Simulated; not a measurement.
**GaCS (doublet): trial inputs and their diagnosis**

2 inputs are run for GaCS (doublet) as typed; the log has to tell whether the result can be used and what must change.

Method: the settings change from run to run; program: unnamed code, Gaussian basis.

23 further runs of the same task are left out: 7 for a known fault of the program, 6 that didn't finish, 10 set aside as unsound or not needed. Runs told in other sessions of the task aren't counted.

**1. The system**

The geometry is a PBE0/def2-TZVP stationary point (not a proven minimum) of the parent state, kept for this charge and spin. No spin-orbit coupling is included. The filled d shell of Ga may be among the frozen orbitals whatever the setting's name suggests.

3 atoms, charge 0, spin multiplicity 2.

Atoms are counted from 1 here; the program's logs count them from 0.

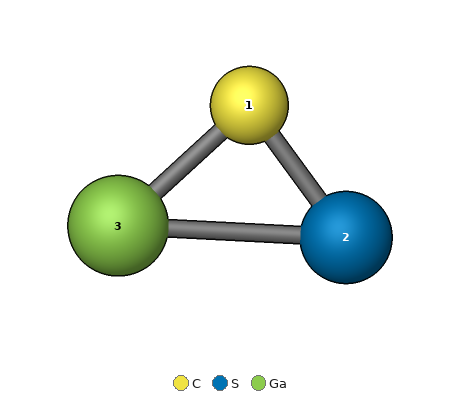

The geometry (carbon yellow, sulfur blue, gallium green); atoms are numbered from 1 in the order of the file.

**2. Try 1**

The input, in.yaml:

```yaml
crystal:
  periodic: [false, false, false]
  atoms:
    - {symbol: C, position_ang: [0.000000, -1.160693, 0.575194]}
    - {symbol: S, position_ang: [0.000000, 0.246092, 1.574708]}
    - {symbol: Ga, position_ang: [0.000000, 0.086769, -0.823279]}
basis:
  gaussian: {orbitals: STO-3G}
magnetization: {spin_polarized: false, initial_magnetization: 1}
correlation: {method: mp2, frozen_orbitals: {C: 20}}
accuracy: high
```

The run is started by

```console
$ dft run in.yaml --threads 1 --pin off --events-out ev --progress --plain --max-ram 2393MiB
```

Log:

```text
Functional definition: HF
  name "HF"
  cite "Fock, Z. Phys. 61, 126 (1930) doi:10.1007/BF01340294"
  parent pbe
  exchange = exact_x
  correlation = 0
Error: "frozen_orbitals" has no count for S
```

It took 0.03 s on 1 thread of AMD EPYC 7B13, shared host.

What is wrong: The run was refused. The frozen-orbital counts are incomplete or too large. Fix: leave frozen_orbitals out, or give each element a count that its core has.

**3. Try 2**

The input, in.yaml:

```yaml
crystal:
  periodic: [false, false, false]
  atoms:
    - {symbol: C, position_ang: [0.000000, -1.160693, 0.575194]}
    - {symbol: S, position_ang: [0.000000, 0.246092, 1.574708]}
    - {symbol: Ga, position_ang: [0.000000, 0.086769, -0.823279]}
basis:
  gaussian: {orbitals: cc-pVDZ}
correlation: {method: sc_nevpt2, electrons: outside_noble_gas, active_space: {window: {electrons: 3, orbitals: 3}}}
accuracy: high
magnetization: {spin_polarized: true, initial_magnetization: 1}
```

Launched as before.

Log:

```text
Error: invalid value for `correlation.active_space`: it starts from restricted Hartree–Fock orbitals; set hamiltonian.xc: hf without magnetization.spin_polarized
```

It took 0.03 s on 1 thread of AMD EPYC 7B13, shared host.

Diagnosis: The run was refused. An active space is asked on unrestricted orbitals. To mend it, drop spin_polarized: true.

**4. Summary**

| try | level | ended | cause | time |
| --- | --- | --- | --- | --- |
| 1 | MP2 on ROHF/STO-3G | refused | the frozen-orbital counts are incomplete or too large | 0.03 s |
| 2 | NEVPT2(3,3)/cc-pVDZ | refused | an active space is asked on unrestricted orbitals | 0.03 s |

2 refused.
